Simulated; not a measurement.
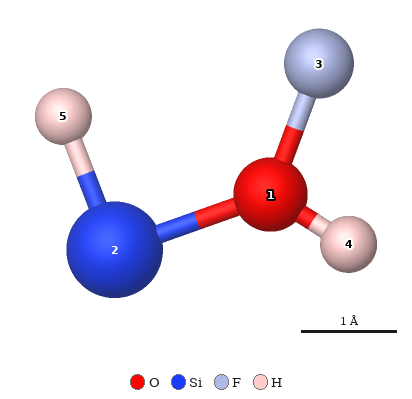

**Figure 1.** The input geometry (ball-and-stick view, seen on its broad side; atoms are numbered from 1 in the order of the input). Bond lengths as drawn: F–O 1.47 Å, H–O 0.98 Å, H–Si 1.50 Å and O–Si 1.76 Å.

Run report: SiH₂OF (charge +1), single-point calculation

System: SiH₂OF, charge +1.
Method: RKS wB97M-V/def2-TZVPP.

The geometry comes from this level: PBE0-D4/def2-TZVP.

Output:
```
Functional definition: wB97M-V
  name "wB97M-V"
  cite "Mardirossian & Head-Gordon, J. Chem. Phys. 144, 214110 (2016) doi:10.1063/1.4952647"
  cite "Becke, J. Chem. Phys. 107, 8554 (1997) doi:10.1063/1.475007"
  cite "Vydrov & Van Voorhis, J. Chem. Phys. 133, 244103 (2010) doi:10.1063/1.3521275"
  # Of w^i u^j: cxij and so on, Table III.
  parameter omega = 0.3/bohr
  parameter cx = 0.15
  parameter cx01 = 1.007
  parameter cx10 = 0.259
  parameter css00 = 0.443
  parameter css04 = -1.437
  parameter css10 = -4.535
  parameter css20 = -3.390
  parameter css43 = 4.278
  parameter cos00 = 1.000
  parameter cos10 = 1.358
  parameter cos20 = 2.924
  parameter cos21 = -8.812
  parameter cos60 = -1.390
  parameter cos61 = 9.142
  parameter b = 6.0
  parameter c = 0.01
  gx(w, u) = 1 - cx + cx01*u + cx10*w
  gss(w, u) = css00 + css04*u^4 + css10*w + css20*w^2 + css43*w^4*u^3
  gos(w, u) = cos00 + cos10*w + (cos20 + cos21*u)*w^2 + (cos60 + cos61*u)*w^6
  exchange = spin_sum(e_x_unif_sr(omega)*gx(b97_w, b97_u_x)) + cx*exact_x_sr(omega) + exact_x_lr(omega)
  correlation = spin_sum(e_c_pw_mod_same_spin*gss(b97_w, b97_u_same))
      + integral(e_c_pw_mod_opposite_spin*gos(b97_w_opposite, b97_u_opposite)) + vv10(b, c)
716 factors; their error is unknown
148 factors; integrals over basis functions are off by at most 1.4e-5 eV
mean field evaluation 1: about -12621.8667 eV, gradient 1.3e2 eV
mean field evaluation 2: about -12152.6228 eV, gradient 3.6e2 eV
mean field evaluation 4: about -12649.4836 eV, gradient 8.6e1 eV
mean field evaluation 8: about -12661.5118 eV, gradient 4.4e-1 eV
mean field evaluation 16: about -12661.5264 eV, gradient 4.7e-4 eV
mean field -12661.52635260 eV, -465.3025111671 hartree, gradient 1.9e-5 eV, S^2 0.000000; 0 other end points of the search recorded, 0 dependent functions left out
reference -12661.52638798 eV, -465.3025124676 hartree; 16, 16 occupied and 116, 116 virtual orbitals, 716 factors
Total energy: -12661.52638798 eV, -465.3025124676 hartree
```

This output came from the following input.

The input:
```yaml
crystal:
  periodic: [false, false, false]
  atoms:
    - {symbol: O, position_ang: [-0.517447, -0.830103, 0.391383]}
    - {symbol: Si, position_ang: [0.448145, 0.423297, -0.368329]}
    - {symbol: F, position_ang: [-0.314557, -1.538469, 1.667140]}
    - {symbol: H, position_ang: [-1.344503, -1.241572, 0.064124]}
    - {symbol: H, position_ang: [1.436265, 0.411694, 0.766034]}
basis:
  gaussian: {orbitals: def2-TZVPP}
total_charge: 1
hamiltonian: {xc: {name: wB97M-V}}
```

Launch command:
```bash
dft run in.yaml --threads 2 --pin off --events-out ev --progress --plain --max-ram 4352MiB
```

Key numbers:

- outcome: converged
- total energy: −12661.5264 eV
- SCF solution under orbital rotations: stable
- hardware: 2 threads of Arm Neoverse V2, 23 GiB of memory available, shared host
- wall time: 4.2 s (CPU time 8.2 s)
- peak memory: 0.25 GiB
